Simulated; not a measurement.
**AlGaAs₂: single-point calculation**

AlGaAs₂ (P-4m2, 4 atoms in the cell), computed with DFT r2SCAN, scalar-relativistic, plane waves, PAW, no spin polarisation.

The structure was made by swapping elements on the sites of another compound; it need not be a known phase. It belongs to a series of runs on one base structure; here: band edges sought over the zone. Figures and captions count atoms from 1; the log counts them from 0 in places.

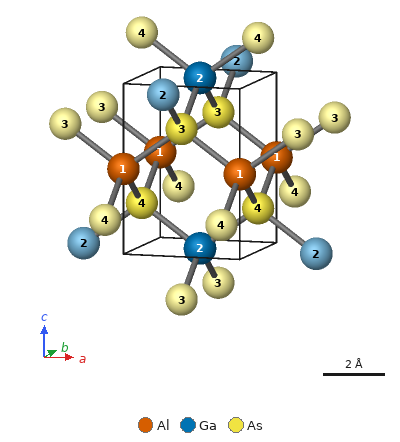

The input geometry (ball-and-stick view of the cell of the calculation, seen slightly off an axis; neighbours outside the cell are drawn fainter; atoms are numbered from 1 in the order of the input). Near neighbours in the crystal (not all of them lie inside the picture): Al has 4 As at 2.45 Å; Ga has 4 As at 2.46 Å; As has 2 Al at 2.45 Å and 2 Ga at 2.46 Å.

## Results in brief

- outcome: converged
- space group (tolerance 0.01 Å): P-4m2 (115)
- electrons treated: 46
- free energy: −14061.9841 eV
- Fermi energy: 7.666 eV
- gap on the k-point mesh: 1.47 eV
- gap on the band path: 1.47 eV
- pressure: 0.00 GPa
- largest force (length of the vector): under 0.001 eV/Å
- hardware: 1 thread of Intel Xeon (Sapphire Rapids), 176 GiB of memory available, shared host
- wall time: 60 s
- peak memory: 0.58 GiB

## Input
```yaml
crystal:
  lattice:
    - [4.0137072074, 0.0, 0.0]
    - [0.0, 4.0137072074, 0.0]
    - [0.0, 0.0, 5.6680843443]
  atoms:
    - { symbol: Al, position: [0.0, 0.0, 0.5] }
    - { symbol: Ga, position: [0.5, 0.5, 0.0] }
    - { symbol: As, position: [0.5, 0.0, 0.7493630326] }
    - { symbol: As, position: [0.0, 0.5, 0.2506369674] }
basis:
  ecutwfc: 500
kpoints:
  mp_grid: { grid: [8, 8, 6] }
  band_path: { path: [VBM, CBM], npoints: 2 }
hamiltonian:
  xc: r2scan
scf:
  occupations: { method: gaussian, width: 0.02 }
output:
  forces: true
  stress: true
  eigenvalues: true
checkpoint:
  read: start.run
  write: ck
  compress: false
  write_wavefunctions: false
  write_every: 100000
```

Launch command:
```bash
dft run input.yaml --threads 1 --pin off --max-ram 2560MiB --backend cpu --events-out ev --progress --plain --runs-dir out
```

## Log
```
Engine: dft, x86_64-unknown-linux-gnu
Pseudopotentials: kind: paw
Pseudopotential: Al, paw, valence charge 3, recommended cutoff 500 eV (meta_gga), Al.paw
Pseudopotential: Ga, paw, valence charge 13, recommended cutoff 500 eV (meta_gga), Ga.paw
Pseudopotential: As, paw, valence charge 15, recommended cutoff 500 eV (meta_gga), As.paw
Functional definition: r2SCAN
  parameter k0 = 0.174
  parameter k1 = 0.065
  parameter a1 = 4.9479
  exchange = r2scan_x(k0 = k0, k1 = k1, a1 = a1)
  correlation = r2scan_c
Crystal: 4 atoms, lattice volume = 91.312 Å³
Basis set: ecut = 500 eV, 2341 PW (Γ), exchange–correlation on 120×120×180 points (64 copies of the dense FFT grid, shifted against one another)
Bands: 28, of which v1, the nominal top of the filled ones, is band 23 counted from 1 (22 counted from 0)
Symmetry: 8 space group operations
Space group: P-4m2 (ITA 115), of the structure as read, at distance tolerance 4.5e-5 Å
k-points: 60 of 384 (time reversal used)
Non-local potential: Al, projectors of the file, l = 0: 2, l = 1: 2, l = 2: 1
Non-local potential: Ga, projectors of the file, l = 0: 2, l = 1: 2, l = 2: 3, l = 3: 1
Non-local potential: As, projectors of the file, l = 0: 2, l = 1: 2, l = 2: 3, l = 3: 1
PAW form: soft (Blöchl's): semilocal exchange-correlation on the pseudo side does not see the compensation charge
PAW frozen core: Al, regenerated for the run's functional (the file was generated under x = pbe(κ = 0.804, μ = 0.2195149727645171), c = pbe(β = 0.06672455060314922))
PAW frozen core: Ga, regenerated for the run's functional (the file was generated under x = pbe(κ = 0.804, μ = 0.2195149727645171), c = pbe(β = 0.06672455060314922))
PAW frozen core: As, regenerated for the run's functional (the file was generated under x = pbe(κ = 0.804, μ = 0.2195149727645171), c = pbe(β = 0.06672455060314922))
PAW one-centre angular grid: Al, 302 points (default); XC on 160 Gauss nodes
PAW one-centre angular grid: Ga, 590 points (default); XC on 160 Gauss nodes
PAW one-centre angular grid: As, 590 points (default); XC on 160 Gauss nodes
Initial density: read from a saved state, or passed on in memory by an earlier SCF of this step, an earlier step, the calling program or the single point that the run made first
Initial wavefunctions: pseudopotential atomic-orbital guess
Functional: x = r2scan, c = r2scan; τ floored in thin density (d = 2e-4 eV/Å³)
iter 1 solved again at ethr=1.72e-7 eV; its pass at ethr=3.10e-3 eV (dr2=7.91e-5 eV) is discarded
SCF iter   1: F=—  HF=-14061.984140 eV  |F-HF|=—  |Δ(HF+E_count)|=         —  Δρ=1.46e-6  dr2=2.13e-9  dr2_τ=4.02e-11  ethr=1.72e-7  ⟨swp⟩=2.5  Hψ=11310  notcnv=0
eigensolver tolerance schedule: the retry pair's looser diagonalisation over-reported the residual by 37209.56 of it (diagonalisation noise at an unbounded share of the residual, at the tolerance the schedule requests for it); recorded, not acted on — ethr = c·dr2/N_el stays at c = 1.0e-1
preconditioner: auto → Resta (q_TF=auto, 2.434 Å⁻¹)  ε∞=3.2  [insulator: Δε(μ)=1.466 eV  Ē_g=13.256 eV  σ=0.020 eV  W_gap=1.00  n_scr=20 (ndim 8)  ℏωp=19.8 eV  f_vac=0.035  D(μ)=0.00/eV (n_scr^D=0)  ε∞_Penn≈3.2]
SCF iter   2: F=-14061.984140 eV  HF=-14061.984140 eV  |F-HF|=8.28e-10  |Δ(HF+E_count)|=   1.53e-7  Δρ=9.29e-7  dr2=6.11e-10  dr2_τ=3.29e-11  ethr=4.62e-12  ⟨swp⟩=6.5  Hψ=7005  notcnv=0
SCF 1 converged in 2 iterations: F = -14061.984140 eV  dr2 = 6.11e-10
  greatest PAW one-centre occupation: 0.999 electrons in one spin orbital (limit 2), on the As atom at site 3 (counted from 0), in its partial waves of l = 2
NSCF: frozen V_eff on 40 k-points
NSCF: frozen V_eff on 40 k-points
NSCF: frozen V_eff on 40 k-points
NSCF: frozen V_eff on 40 k-points
NSCF: frozen V_eff on 20 k-points
NSCF: frozen V_eff on 14 k-points
NSCF: frozen V_eff on 12 k-points
NSCF: frozen V_eff on 12 k-points
NSCF: frozen V_eff on 12 k-points
NSCF: frozen V_eff on 12 k-points
NSCF: frozen V_eff on 3 k-points
SCF converged after 2 iterations
Free energy (F): -14061.984140 eV
Harris-Foulkes:  -14061.984140 eV  (|F-HF|=8.28e-10)
Internal energy: -14061.984140 eV  (E = F + TS)
E sigma→0 (E₀):  -14061.984140 eV
Fermi energy:    7.666107 eV
--- Per-component energies (eV) ---
  E_band       = -619.384960
  E_kinetic    = 345.204770
  E_local      = -6339.822866  (includes V_loc(G=0)·N_el)
  E_nonlocal   = -902.864731
  E_hartree    = 3257.313017
  E_xc         = -247.676624
  E_vxc        = -259.361565  (∫ρ·V_xc dr)
  E_paw        = -6173.542161  (= ΣΔE_a)
  E_vpaw       = 9.791985  (= ΣTr[D̂ρ^β])
  E_aug_tail   = -0.000050  (compensation charges beyond the density's cutoff)
  E_vtau       = 13.041747  (kinetic-family band-sum trace: ∫τ·v_τ [+ j·A + Jᵃ·Aᵃ] dr)
  E_ewald      = -3996.967502
  E_core_change = -3.627993  (= ΣΔE_core)
  E_smearing   = -0.000000  (= −TS)
  E_closure    = -0.000000  (closes the sum)
  Σ components = -14061.984140   (vs F -14061.984140, Δ=0.00e0)
--- Forces (eV/Å), atoms counted from 1 ---
  atom   1  Al     0.00000000    -0.00000000    -0.00000000
  atom   2  Ga     0.00000000    -0.00000000    -0.00000000
  atom   3  As    -0.00000000     0.00000000     0.00019064
  atom   4  As    -0.00000000     0.00000000    -0.00019064
  max |Σ_I F_I| component: 2.11e-16 eV/Å
--- Stress (GPa, compression-positive) ---
       -0.004742       0.000000       0.000000
        0.000000      -0.004742       0.000000
        0.000000       0.000000      -0.003006
  P = ⅓ Tr σ = -0.0042 GPa (-0.042 kbar)
--- Band table (eV; the first three rows and the last of 60) ---
  k-point 0: bands = ["-28.4405", "-28.4405", "-28.4390", "-28.4386", "-28.4151", "-28.4146", "-28.4146", "-28.4141", "-28.4060", "-28.4058", "-8.1310", "-8.0494", "-8.0494", "-8.0025", "-7.9812", "-5.7744", "-3.4572", "0.7089", "4.4468", "4.4468", "6.8980", "6.9330", "6.9330", "8.4787", "8.7863", "9.5261", "11.3086", "11.3107"]
  k-point 1: bands = ["-28.4405", "-28.4405", "-28.4390", "-28.4386", "-28.4150", "-28.4146", "-28.4146", "-28.4141", "-28.4060", "-28.4059", "-8.1324", "-8.0496", "-8.0496", "-8.0022", "-7.9812", "-5.6727", "-3.7159", "1.0931", "4.5555", "4.5555", "6.0332", "6.6466", "6.6466", "8.6844", "9.3437", "9.9436", "10.9778", "11.7423"]
  k-point 2: bands = ["-28.4405", "-28.4405", "-28.4389", "-28.4387", "-28.4149", "-28.4146", "-28.4146", "-28.4143", "-28.4060", "-28.4059", "-8.1353", "-8.0498", "-8.0498", "-8.0017", "-7.9812", "-5.3797", "-4.2715", "2.0119", "4.7090", "4.8721", "4.8721", "6.0356", "6.0356", "8.9836", "10.0481", "10.3137", "10.9338", "12.7778"]
  k-point 59: bands = ["-28.4411", "-28.4407", "-28.4368", "-28.4368", "-28.4153", "-28.4153", "-28.4153", "-28.4148", "-28.4044", "-28.4044", "-8.1106", "-8.1106", "-8.0225", "-8.0030", "-7.9859", "-3.4162", "-3.4162", "0.4450", "1.5374", "3.4414", "3.6061", "3.8189", "3.8189", "11.8093", "11.8093", "12.1558", "12.8729", "13.0655"]
```

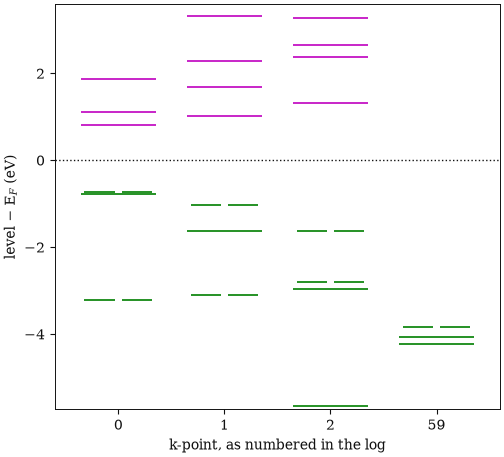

Kohn–Sham levels near the Fermi level (dotted) at the few k-points that the log prints; levels within 0.02 eV of each other stand side by side. Among these points the highest filled and lowest empty levels are 1.55 eV apart; the gap on the full mesh, 1.47 eV, has an edge at a point that isn't printed.
